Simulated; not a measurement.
# Phonons of KI, coloured by their Grüneisen parameters

KI (space group Fm3̄m, No. 225), a = 6.784 Å. Phonons computed with LDA in Quantum ESPRESSO and phonopy by finite displacements in a 2 × 2 × 2 supercell (a plane-wave cutoff of 544 eV and 4 × 4 × 4 k-points for the unit cell).

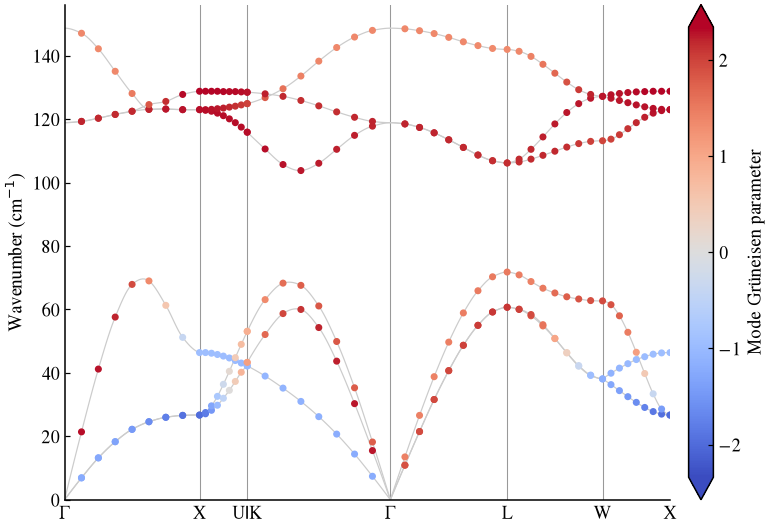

The Grüneisen parameter of a mode, −d ln ω / d ln V, tells how its frequency responds to a change of volume; here it comes from phonons at 98.5 and 101.5 % of the volume. Apart from Γ itself it runs on this path from −1.98 (at X, 26.7 cm⁻¹) to 2.35 (at X, 129 cm⁻¹). 23 % of the points are negative: these modes stiffen as the crystal expands, and where they dominate, at low temperature, they can make it contract on heating.

Measured cost of this study's runs, whether or not they are used above (LDA, KI, cutoff 40 Ry), on shared hosts:

| program | run | atoms | k-mesh | supercell | hardware | runs | wall time |
| --- | --- | --- | --- | --- | --- | --- | --- |
| Quantum ESPRESSO's pw.x | SCF | 2 | 4×4×4 | – | 8 MPI ranks of Arm Neoverse N1 | 1 | 3.9 s |
| Quantum ESPRESSO's pw.x | cell relaxation | 2 | 6×6×6 | – | 8 MPI ranks of Arm Neoverse N1 | 1 | 44 s |
| Quantum ESPRESSO's pw.x | SCF | 2 | 8×8×8 | – | 8 MPI ranks of Arm Neoverse N1 | 6 | 11 to 19 s each |
| Quantum ESPRESSO's ph.x | phonons by linear response | 2 | 8×8×8 | – | 8 MPI ranks of Arm Neoverse N1 | 6 | 2.4 to 2.8 min each |
| Quantum ESPRESSO's pw.x | SCF | 16 in the unit cell | 2×2×2 | 2×2×2 | 4 MPI ranks of Arm Neoverse N1 | 7 | 7.2 to 10 min each |

Each time is that of one step. Some steps read the files of earlier runs, which need not all be listed here.

[This study's Quantum ESPRESSO runs used version 7.5.]
